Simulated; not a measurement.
## Mn2P: parallel and opposed starts

Aim: find out whether Mn2P carries moments, and which collinear order costs least.

Method: PBE; plane-wave spin-polarised DFT, collinear, PAW, self-consistent single point; PAW set soft_1.

## (1) The structure

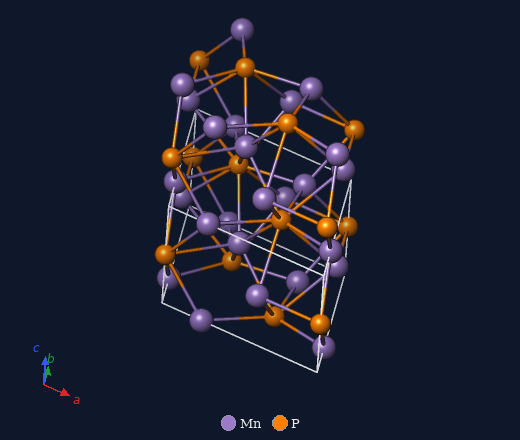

The cell as given, from a free direction (manganese light purple, phosphorus orange). 1×1×2 cells are drawn. Some periodic images of atoms are drawn too.

Coordinates:

```cif
data_structure
_symmetry_space_group_name_H-M 'P-62m'
_symmetry_Int_Tables_number 189
_cell_length_a 6.0740
_cell_length_b 6.0740
_cell_length_c 3.4540
_cell_angle_alpha 90.000
_cell_angle_beta 90.000
_cell_angle_gamma 120.000
_cell_volume 110.36
loop_
_atom_site_label
_atom_site_type_symbol
_atom_site_symmetry_multiplicity
_atom_site_Wyckoff_symbol
_atom_site_fract_x
_atom_site_fract_y
_atom_site_fract_z
_atom_site_occupancy
Mn1 Mn 3 g 0.59430 0.00000 0.50000 1
Mn2 Mn 3 f 0.25460 0.00000 0.00000 1
P1 P 1 b 0.00000 0.00000 0.50000 1
P2 P 2 c 0.33333 0.66667 0.00000 1
```

## (2) Order 1, typed as ferro ++++++

A self-consistent run from these starting moments shows which magnetic state they lead to.

All moments start parallel, the simplest order.

Contents of input.yaml:

```yaml
crystal:
  lattice:
    - [6.074, 0.0, 0.0]
    - [-3.037, 5.2602383026, 0.0]
    - [0.0, 0.0, 3.454]
  atoms:
    - { symbol: Mn, position: [0.5943, 0.0, 0.5], spin: 3.5 }
    - { symbol: Mn, position: [0.4057, 0.4057, 0.5], spin: 3.5 }
    - { symbol: Mn, position: [0.0, 0.5943, 0.5], spin: 3.5 }
    - { symbol: Mn, position: [0.2546, 0.0, 0.0], spin: 3.5 }
    - { symbol: Mn, position: [0.7454, 0.7454, 0.0], spin: 3.5 }
    - { symbol: Mn, position: [0.0, 0.2546, 0.0], spin: 3.5 }
    - { symbol: P, position: [0.0, 0.0, 0.5] }
    - { symbol: P, position: [0.3333333333, 0.6666666667, 0.0] }
    - { symbol: P, position: [0.6666666667, 0.3333333333, 0.0] }
magnetization:
  spin_polarized: true
kpoints:
  mp_grid: { grid: [6, 6, 10] }
hamiltonian:
  xc: pbe
  pseudopotentials: { kind: paw, paw: { folder: soft_1 } }
scf:
  occupations: { method: fermi_dirac, width: 0.05 }
  lower_state_search: "off"
checkpoint:
  write: ground.run
  compress: false
  write_wavefunctions: false
  write_every: 100000
```

On the command line:

```bash
$ dft run input.yaml --threads 4 --pin off --max-ram 15360MiB --backend cpu --events-out ev --progress --plain --runs-dir out
```

Numbers of over 12 decimals in the logs are rounded to 6 here.

The program printed:

```text
Engine: dft, aarch64-unknown-linux-gnu
Pseudopotentials: kind: paw
Pseudopotential: Mn, paw, valence charge 15, recommended cutoff 420 eV (normal), soft_1/Mn.paw
Pseudopotential: P, paw, valence charge 5, recommended cutoff 420 eV (normal), soft_1/P.paw
Functional definition: PBE
  parameter kappa = 0.804
  parameter beta = 0.066725
  exchange = pbe_x(kappa = kappa, mu = beta*pi^2/3)
  correlation = pbe_c(beta = beta)
Crystal: 9 atoms, lattice volume = 110.358 Å³
Basis set: ecut = 420 eV, 2165 PW (Γ)
Bands: 76, of which v1, the nominal top of the filled ones, is band 53 counted from 1 (52 counted from 0)
Symmetry: 12 space group operations
Space group: P-62m (ITA 189), of the structure as read, at distance tolerance 4.8e-5 Å
Magnetic group: BNS 189.221 (UNI 1451), of the structure as read, at distance tolerance 4.8e-5 Å
k-points: 42 of 360 (time reversal used)
Non-local potential: Mn, projectors of the file, l = 0: 3, l = 1: 2, l = 2: 3, l = 3: 1
Non-local potential: P, projectors of the file, l = 0: 2, l = 1: 2, l = 2: 1
PAW form: soft (Blöchl's): semilocal exchange-correlation on the pseudo side does not see the compensation charge
PAW one-centre angular grid: Mn, 590 points (default); XC on 64 Gauss nodes
PAW one-centre angular grid: P, 110 points (default); XC on 64 Gauss nodes
Initial density: superposition of atomic densities (chi_scale 0.1, normalization cell, long waves kept (reshape's long-wave potential 0.00 eV rms))
Starting moments: Σ|m| = 21 μB on 6 of 9 sites
Initial wavefunctions: pseudopotential atomic-orbital guess
Functional: x = pbe(κ = 0.804, μ = 0.219515), c = pbe(β = 0.066725)
SCF iter   1: F=—  HF=-25664.567808 eV  |F-HF|=—  |Δ(HF+E_count)|=         —  Δρ=9.27e-2 (↑3.14e-2 ↓9.27e-2)  dr2=1.10e1  dr2_m=2.75e0  M=15.712 μB ∫|m|=16.853 μB  β_m=0.30  ethr=3.10e-3  ⟨swp⟩=5.9  Hψ=23905  notcnv=0  defer=69
preconditioner: auto → Kerker (q_TF=auto, 2.706 Å⁻¹)  [metal: Δε(μ)=0.010 eV  Ē_g=7.863 eV  σ=0.050 eV  W_gap=0.05  n_scr=32 (ndim 8)  ℏωp=26.7 eV  f_vac=0.000  D(μ)=7.94/eV (n_scr^D=74)]
spin=Collinear: Kerker preconditioning applied to the charge; magnetization (m = ρ↑ − ρ↓) channel mixes plain (no charge-response kernel on spin).
SCF iter   2: F=—  HF=-25663.990088 eV  |F-HF|=—  |Δ(HF+E_count)|=   5.78e-1  Δρ=5.79e-2 (↑5.69e-2 ↓5.79e-2)  dr2=3.02e0  dr2_m=2.55e0  M=15.640 μB ∫|m|=16.749 μB  β_m=0.30  ethr=3.10e-3  ⟨swp⟩=2.2  Hψ=9937  notcnv=0  defer=721
Mixer restart at iter 2: flushing history
spin-set hold released at iteration 2 (the charge has settled, or the pull on large starting moments outlasts its swing): the magnetisation degrees of freedom join the quasi-Newton model from the next iteration; the mixer history was flushed
SCF iter   3: F=—  HF=-25664.193113 eV  |F-HF|=—  |Δ(HF+E_count)|=   2.03e-1  Δρ=5.82e-2 (↑3.42e-2 ↓5.82e-2)  dr2=4.02e0  dr2_m=1.75e0  M=15.361 μB ∫|m|=16.480 μB  β_m=0.41  ethr=2.88e-3  ⟨swp⟩=2.0  Hψ=7776  notcnv=0  defer=721
SCF iter   4: F=—  HF=-25664.498734 eV  |F-HF|=—  |Δ(HF+E_count)|=   3.06e-1  Δρ=5.19e-2 (↑5.19e-2 ↓3.70e-2)  dr2=4.94e0  dr2_m=8.48e-1  M=15.196 μB ∫|m|=16.179 μB  β_m=0.19  ethr=2.88e-3  ⟨swp⟩=2.4  Hψ=8789  notcnv=0  defer=733
SCF iter   5: F=—  HF=-25664.269231 eV  |F-HF|=—  |Δ(HF+E_count)|=   2.30e-1  Δρ=1.97e-2 (↑1.97e-2 ↓1.80e-2)  dr2=1.62e-1  dr2_m=3.33e-1  M=14.946 μB ∫|m|=15.937 μB  β_m=0.43  ethr=2.88e-3  ⟨swp⟩=2.1  Hψ=7967  notcnv=0  defer=731
SCF iter   6: F=—  HF=-25664.348444 eV  |F-HF|=—  |Δ(HF+E_count)|=   7.92e-2  Δρ=9.30e-3 (↑9.30e-3 ↓6.09e-3)  dr2=2.60e-2  dr2_m=5.59e-2  M=14.219 μB ∫|m|=15.154 μB  β_m=0.53  ethr=1.54e-4  ⟨swp⟩=2.1  Hψ=9873  notcnv=0  defer=736
SCF iter   7: F=—  HF=-25664.373287 eV  |F-HF|=—  |Δ(HF+E_count)|=   2.48e-2  Δρ=5.60e-3 (↑5.60e-3 ↓2.82e-3)  dr2=2.06e-2  dr2_m=1.57e-2  M=13.731 μB ∫|m|=14.609 μB  β_m=0.76  ethr=2.48e-5  ⟨swp⟩=2.0  Hψ=9609  notcnv=0  defer=756
SCF iter   8: F=—  HF=-25664.380164 eV  |F-HF|=—  |Δ(HF+E_count)|=   6.88e-3  Δρ=4.25e-3 (↑1.45e-3 ↓4.25e-3)  dr2=1.45e-2  dr2_m=6.59e-3  M=13.510 μB ∫|m|=14.360 μB  β_m=0.88  ethr=1.96e-5  ⟨swp⟩=2.1  Hψ=8877  notcnv=0  defer=756
SCF iter   9: F=—  HF=-25664.385010 eV  |F-HF|=—  |Δ(HF+E_count)|=   4.85e-3  Δρ=4.08e-3 (↑4.08e-3 ↓1.55e-3)  dr2=7.69e-3  dr2_m=7.54e-3  M=13.268 μB ∫|m|=14.103 μB  β_m=0.82  ethr=1.38e-5  ⟨swp⟩=2.0  Hψ=8705  notcnv=0  defer=763
[...]
SCF iter  34: F=—  HF=-25664.394311 eV  |F-HF|=—  |Δ(HF+E_count)|=   5.87e-3  Δρ=1.14e-3 (↑1.14e-3 ↓1.03e-3)  dr2=1.92e-4  dr2_m=1.12e-3  M=12.565 μB ∫|m|=13.360 μB  ethr=1.08e-7  ⟨swp⟩=1.0  Hψ=20660  notcnv=0
Mixer restart at iter 34: flushing history
iteration 34: the SCF's residuals had fallen too slowly under its mixing. It goes on by minimising its free energy, and can end on another state than longer mixing would; under `scf.algorithm: density_mixing` no SCF does so, but by `scf.convergence.dm_fallback`
SCF iter  35: F=—  HF=-25664.419863 eV  |F-HF|=—  |Δ(HF+E_count)|=   2.56e-2  Δρ=2.68e-3 (↑1.71e-3 ↓2.68e-3)  dr2=3.51e-3  dr2_m=3.86e-3  M=10.924 μB ∫|m|=11.653 μB  ethr=1.08e-7  ⟨swp⟩=7.7  Hψ=43807  notcnv=0
SCF iter  36: F=—  HF=-25664.479843 eV  |F-HF|=—  |Δ(HF+E_count)|=   6.00e-2  Δρ=7.98e-4 (↑7.98e-4 ↓6.71e-4)  dr2=7.61e-4  dr2_m=4.15e-4  M=8.541 μB ∫|m|=10.017 μB  ethr=1.08e-7  ⟨swp⟩=6.5  Hψ=33496  notcnv=0
SCF iter  37: F=—  HF=-25664.480344 eV  |F-HF|=—  |Δ(HF+E_count)|=   5.01e-4  Δρ=1.48e-4 (↑8.33e-5 ↓1.48e-4)  dr2=1.79e-5  dr2_m=8.28e-6  M=8.417 μB ∫|m|=10.083 μB  ethr=1.08e-7  ⟨swp⟩=4.8  Hψ=25235  notcnv=0
SCF iter  38: F=—  HF=-25664.480359 eV  |F-HF|=—  |Δ(HF+E_count)|=   1.55e-5  Δρ=5.06e-5 (↑5.06e-5 ↓2.27e-5)  dr2=4.75e-6  dr2_m=2.60e-7  M=8.394 μB ∫|m|=10.099 μB  ethr=1.71e-8  ⟨swp⟩=3.1  Hψ=21098  notcnv=0
SCF iter  39: F=—  HF=-25664.480359 eV  |F-HF|=—  |Δ(HF+E_count)|=   1.56e-8  Δρ=2.74e-5 (↑1.54e-5 ↓2.74e-5)  dr2=8.80e-7  dr2_m=3.61e-7  M=8.393 μB ∫|m|=10.100 μB  ethr=4.52e-9  ⟨swp⟩=2.0  Hψ=17944  notcnv=0
SCF iter  40: F=—  HF=-25664.480360 eV  |F-HF|=—  |Δ(HF+E_count)|=   4.05e-7  Δρ=8.61e-6 (↑7.91e-6 ↓8.61e-6)  dr2=3.26e-7  dr2_m=4.60e-9  M=8.389 μB ∫|m|=10.104 μB  ethr=8.38e-10  ⟨swp⟩=2.0  Hψ=18013  notcnv=0
SCF iter  41: F=-25664.480360 eV  HF=-25664.480360 eV  |F-HF|=1.08e-8  |Δ(HF+E_count)|=   1.11e-8  Δρ=3.39e-6 (↑3.39e-6 ↓1.47e-6)  dr2=1.22e-8  dr2_m=3.88e-9  M=8.389 μB ∫|m|=10.104 μB  ethr=9.52e-11  ⟨swp⟩=1.1  Hψ=13266  notcnv=0
SCF iter  42: F=-25664.480360 eV  HF=-25664.480360 eV  |F-HF|=1.07e-8  |Δ(HF+E_count)|=  2.91e-11  Δρ=3.37e-6 (↑3.37e-6 ↓1.47e-6)  dr2=1.21e-8  dr2_m=3.86e-9  M=8.389 μB ∫|m|=10.104 μB  ethr=1.17e-11  ⟨swp⟩=1.0  Hψ=16951  notcnv=0
SCF 1 converged in 42 iterations: F = -25664.480360 eV  dr2 = 1.21e-8
  greatest PAW one-centre occupation: 1.000 electrons in one spin orbital (limit 2), on the Mn atom at site 2 (counted from 0), in its partial waves of l = 1
SCF converged after 42 iterations
Stability not told: the lowest value that the SCF's own minimisation read on its close, 1.1e-1 (residual 7.4e-6), is positive but too near zero to vouch for directions that it does not look along: no lower mode is shown, and none is ruled out
Magnetization: 8.3886 μB (56.6943 up, 48.3057 down)
Absolute magnetization: 10.5594 μB (∫|ρ↑−ρ↓|, with the PAW one-centre terms)
Spin contamination: 1.1572 ħ² per cell (⟨S²⟩ above its minimum at these occupations)
Per-site moments (μB) at R_I (Å): [(2.815324, 1.016491), (2.815324, 1.016491), (2.815324, 1.016491), (-0.074639, 0.949308), (-0.074639, 0.949308), (-0.074639, 0.949308), (-0.012717, 0.956254), (-0.044419, 0.949308), (-0.044419, 0.949308)]
Free energy (F): -25664.480360 eV
Harris-Foulkes:  -25664.480360 eV  (|F-HF|=1.07e-8)
Internal energy: -25664.419718 eV  (E = F + TS)
E sigma→0 (E₀):  -25664.450039 eV
Entropy (-TS):   -0.060642 eV (-6.738 meV/atom)
Fermi energy:    16.381768 eV
--- Per-component energies (eV) ---
  E_band       = -1177.091073
  E_kinetic    = 2137.162213
  E_local      = -13167.571762  (includes V_loc(G=0)·N_el)
  E_nonlocal   = 2844.364963
  E_hartree    = 5085.582903
  E_xc         = -882.372075
  E_vxc        = -1032.509711  (∫ρ·V_xc dr)
  E_paw        = -9641.642461  (= ΣΔE_a)
  E_vpaw       = -2129.716816  (= ΣTr[D̂ρ^β])
  E_aug_tail   = 0.000608  (compensation charges beyond the density's cutoff)
  E_ewald      = -12039.944106
  E_smearing   = -0.060642  (= −TS)
  E_closure    = 0.000000  (closes the sum)
  Σ components = -25664.480360   (vs F -25664.480360, Δ=0.00e0)
--- Band table (eV; the first three rows and the last of 84) ---
  k-point 0 ↑: bands = [... 49 lower, 15.0875, 15.2181, 15.2181, 15.4286, 15.4286, 15.6619, 15.7251, 16.6911, ... 19 higher]
  k-point 1 ↑: bands = [... 49 lower, 15.1625, 15.2388, 15.2388, 15.3783, 15.4420, 15.4420, 16.0523, 16.6446, ... 19 higher]
  k-point 2 ↑: bands = [... 49 lower, 14.9887, 15.2145, 15.2145, 15.5124, 15.5124, 15.5900, 16.3550, 16.4362, ... 19 higher]
  k-point 41 ↓: bands = [... 49 lower, 16.4335, 16.7308, 17.2064, 17.4081, 17.4081, 17.6170, 17.6391, 17.6391, ... 19 higher]
```

Elapsed: 3.7 min, on 4 threads of Arm Neoverse V2, shared host; peak memory 2.1 GiB.

Site moment by atom:

| atom | site moment (μB) |
| --- | --- |
| Mn1 | 2.82 |
| Mn2 | 2.82 |
| Mn3 | 2.82 |
| Mn4 | -0.07 |
| Mn5 | -0.07 |
| Mn6 | -0.07 |
| P7 | -0.01 |
| P8 | -0.04 |
| P9 | -0.04 |

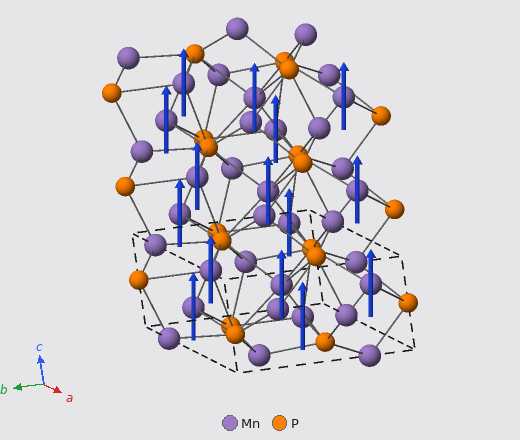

Site moment as arrows, the longest 2.82 μB. Up and down stand for the sign. Arrows give size and sign along the axis of quantisation, drawn up and down the page. 1×1×3 cells are drawn. Some periodic images of atoms are drawn too.

The run ends ferromagnetic, with moments up to 2.82 μB; some typed moments fell under 0.15 μB.

## (3) Start 2: antiferro ++−−−+

Now an order with opposed moments, at the same cutoff and smearing.

input.yaml, the sections that differ from step 2:

```yaml
crystal:
  lattice:
    - [6.074, 0.0, 0.0]
    - [-3.037, 5.2602383026, 0.0]
    - [0.0, 0.0, 3.454]
  atoms:
    - { symbol: Mn, position: [0.5943, 0.0, 0.5], spin: 3.5 }
    - { symbol: Mn, position: [0.4057, 0.4057, 0.5], spin: 3.5 }
    - { symbol: Mn, position: [0.0, 0.5943, 0.5], spin: -3.5 }
    - { symbol: Mn, position: [0.2546, 0.0, 0.0], spin: -3.5 }
    - { symbol: Mn, position: [0.7454, 0.7454, 0.0], spin: -3.5 }
    - { symbol: Mn, position: [0.0, 0.2546, 0.0], spin: 3.5 }
    - { symbol: P, position: [0.0, 0.0, 0.5] }
    - { symbol: P, position: [0.3333333333, 0.6666666667, 0.0] }
    - { symbol: P, position: [0.6666666667, 0.3333333333, 0.0] }
# magnetization, kpoints, hamiltonian, scf, checkpoint: as in step 2
```

The program printed:

```text
[...]
Crystal: 9 atoms, lattice volume = 110.358 Å³
Basis set: ecut = 420 eV, 2165 PW (Γ)
Bands: 76, of which v1, the nominal top of the filled ones, is band 53 counted from 1 (52 counted from 0)
Symmetry: 4 space group operations
[...]
k-points: 78 of 360 (time reversal used)
[...]
Starting moments: Σ|m| = 21 μB on 6 of 9 sites
Starting magnetic order: compensated ferrimagnet; no operation exchanges its spin sublattices
[...]
SCF iter   1: F=—  HF=-25664.402099 eV  |F-HF|=—  |Δ(HF+E_count)|=         —  Δρ=7.16e-2 (↑7.16e-2 ↓5.39e-2)  dr2=1.05e1  dr2_m=2.11e0  M=0.836 μB ∫|m|=17.440 μB  β_m=0.30  ethr=3.10e-3  ⟨swp⟩=5.2  Hψ=42603  notcnv=0  defer=551
[...]
SCF iter  51: F=-25664.593009 eV  HF=-25664.593009 eV  |F-HF|=2.14e-8  |Δ(HF+E_count)|=  2.33e-10  Δρ=2.17e-6 (↑1.52e-6 ↓2.17e-6)  dr2=2.38e-8  dr2_m=8.70e-10  M=3.458 μB ∫|m|=12.699 μB  ethr=2.32e-11  ⟨swp⟩=1.0  Hψ=32335  notcnv=0
WARN: the starting moments were not kept: 3 of 6 ended reversed and 3 kept their direction, counting a site from 0.1 of the cell's largest site moment. The largest reversed, site 5 (counted from 0, in the order of the report's site_moments_mub), started with +3.5 μB and closes at -1.2e0 μB in its sphere. The starting moments cancel, and the net magnetisation is 3.5e0 μB in size, over 0.1 of its absolute magnetisation [...]
SCF 1 converged in 51 iterations: F = -25664.593009 eV  dr2 = 2.38e-8
[...]
SCF converged after 51 iterations
Magnetization: 3.4578 μB (54.2289 up, 50.7711 down)
Absolute magnetization: 12.6994 μB (∫|ρ↑−ρ↓|, with the PAW one-centre terms)
[...]
Per-site moments (μB) at R_I (Å): [(2.752189, 1.016491), (2.752189, 1.016491), (-2.891934, 1.016491), (1.006028, 0.949308), (1.006028, 0.949308), (-1.207191, 0.949308), (-0.015129, 0.956254), (-0.028544, 0.949308), (-0.028544, 0.949308)]
Free energy (F): -25664.593009 eV
[...]
Internal energy: -25664.540578 eV  (E = F + TS)
E sigma→0 (E₀):  -25664.566793 eV
Entropy (-TS):   -0.052431 eV (-5.826 meV/atom)
Fermi energy:    16.319093 eV
[...]
--- Band table (eV; the first three rows and the last of 156) ---
  k-point 0 ↑: bands = [... 49 lower, 15.2880, 15.6529, 15.8006, 15.8531, 16.0964, 16.4862, 16.6193, 17.0353, ... 19 higher]
  k-point 1 ↑: bands = [... 49 lower, 15.3202, 15.6295, 15.6700, 15.8275, 16.2202, 16.4730, 16.6483, 16.9902, ... 19 higher]
  k-point 2 ↑: bands = [... 49 lower, 15.3962, 15.5771, 15.6567, 15.7648, 16.3775, 16.4098, 16.6944, 16.9067, ... 19 higher]
  k-point 77 ↓: bands = [... 49 lower, 15.7610, 16.1897, 16.4065, 16.6767, 16.9433, 17.1508, 17.6210, 17.6335, ... 19 higher]
```

Elapsed: 6.2 min, on 4 threads; peak memory 3.7 GiB.

Site moment by atom:

| atom | site moment (μB) |
| --- | --- |
| Mn1 | 2.75 |
| Mn2 | 2.75 |
| Mn3 | -2.89 |
| Mn4 | 1.01 |
| Mn5 | 1.01 |
| Mn6 | -1.21 |
| P7 | -0.02 |
| P8 | -0.03 |
| P9 | -0.03 |

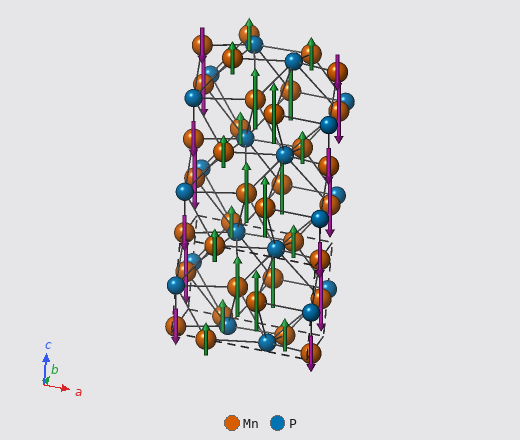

Site moment as arrows, the longest 2.89 μB. Up and down stand for the sign. Arrows give size and sign along the axis of quantisation, drawn up and down the page. Each arrow also spans its atom, so small moments look longer than they are. The two directions have two colours. 1×1×3 cells are drawn. Some periodic images of atoms are drawn too.

The run ends ferrimagnetic, with moments up to 2.89 μB; some typed moments turned over, 12.5 meV an atom below the first run in free energy.

## (4) Order 3, typed as antiferro +++−−−

The density is converged from the given moments; the state reached depends on that start.

input.yaml, the sections that differ from step 3:

```yaml
crystal:
  lattice:
    - [6.074, 0.0, 0.0]
    - [-3.037, 5.2602383026, 0.0]
    - [0.0, 0.0, 3.454]
  atoms:
    - { symbol: Mn, position: [0.5943, 0.0, 0.5], spin: 3.5 }
    - { symbol: Mn, position: [0.4057, 0.4057, 0.5], spin: 3.5 }
    - { symbol: Mn, position: [0.0, 0.5943, 0.5], spin: 3.5 }
    - { symbol: Mn, position: [0.2546, 0.0, 0.0], spin: -3.5 }
    - { symbol: Mn, position: [0.7454, 0.7454, 0.0], spin: -3.5 }
    - { symbol: Mn, position: [0.0, 0.2546, 0.0], spin: -3.5 }
    - { symbol: P, position: [0.0, 0.0, 0.5] }
    - { symbol: P, position: [0.3333333333, 0.6666666667, 0.0] }
    - { symbol: P, position: [0.6666666667, 0.3333333333, 0.0] }
# magnetization, kpoints, hamiltonian, scf, checkpoint: as in step 3
```

The program printed:

```text
[...]
Crystal: 9 atoms, lattice volume = 110.358 Å³
Basis set: ecut = 420 eV, 2165 PW (Γ)
Bands: 76, of which v1, the nominal top of the filled ones, is band 53 counted from 1 (52 counted from 0)
Symmetry: 12 space group operations
[...]
k-points: 42 of 360 (time reversal used)
[...]
Starting moments: Σ|m| = 21 μB on 6 of 9 sites
[...]
Per-site moments (μB) at R_I (Å): [(2.815343, 1.016491), (2.815343, 1.016491), (2.815343, 1.016491), (-0.074795, 0.949308), (-0.074795, 0.949308), (-0.074795, 0.949308), (-0.012712, 0.956254), (-0.044413, 0.949308), (-0.044413, 0.949308)]
Free energy (F): -25664.480360 eV
[...]
Internal energy: -25664.419714 eV  (E = F + TS)
E sigma→0 (E₀):  -25664.450037 eV
Entropy (-TS):   -0.060645 eV (-6.738 meV/atom)
Fermi energy:    16.381745 eV
[...]
[key lines of the parts left out:]
SCF converged after 27 iterations
Magnetization: 8.3882 μB (56.6941 up, 48.3059 down)
```

Wall time 42 s (4 threads); peak memory 0.76 GiB.

Site moment by atom:

| atom | site moment (μB) |
| --- | --- |
| Mn1 | 2.82 |
| Mn2 | 2.82 |
| Mn3 | 2.82 |
| Mn4 | -0.07 |
| Mn5 | -0.07 |
| Mn6 | -0.07 |
| P7 | -0.01 |
| P8 | -0.04 |
| P9 | -0.04 |

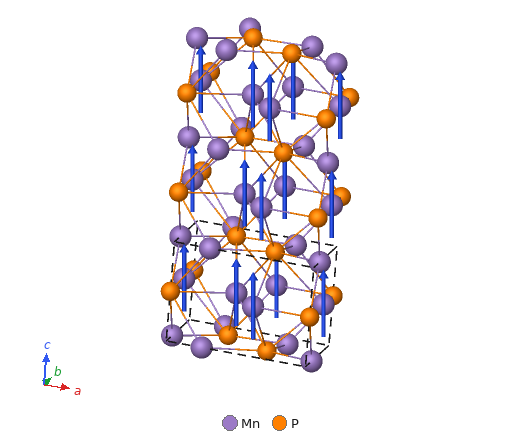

Site moment as arrows, the longest 2.82 μB. Up and down stand for the sign. Arrows give size and sign along the axis of quantisation, drawn up and down the page. 1×1×3 cells are drawn. Some periodic images of atoms are drawn too.

The run ends ferromagnetic, with moments up to 2.82 μB; some typed moments fell under 0.15 μB.

(Continued in part 2 of 2.)

[Logs and program files are shortened in this print: banners, set-up blocks, solver, clock and traceback lines can be left out without a mark of their own.]

[Logs are printed without paths, hosts, clocks, repeated set-up lines and the standing remarks that a program may print on its own settings, such as how far it seeks lower states.]

[Hosts, paths, dates, database ids (printed as entryN), source tags and the programs' standing remarks are cut or masked in the printed files.]

[Where a cell is said to come from a database of computed structures, the database is the Materials Project.]
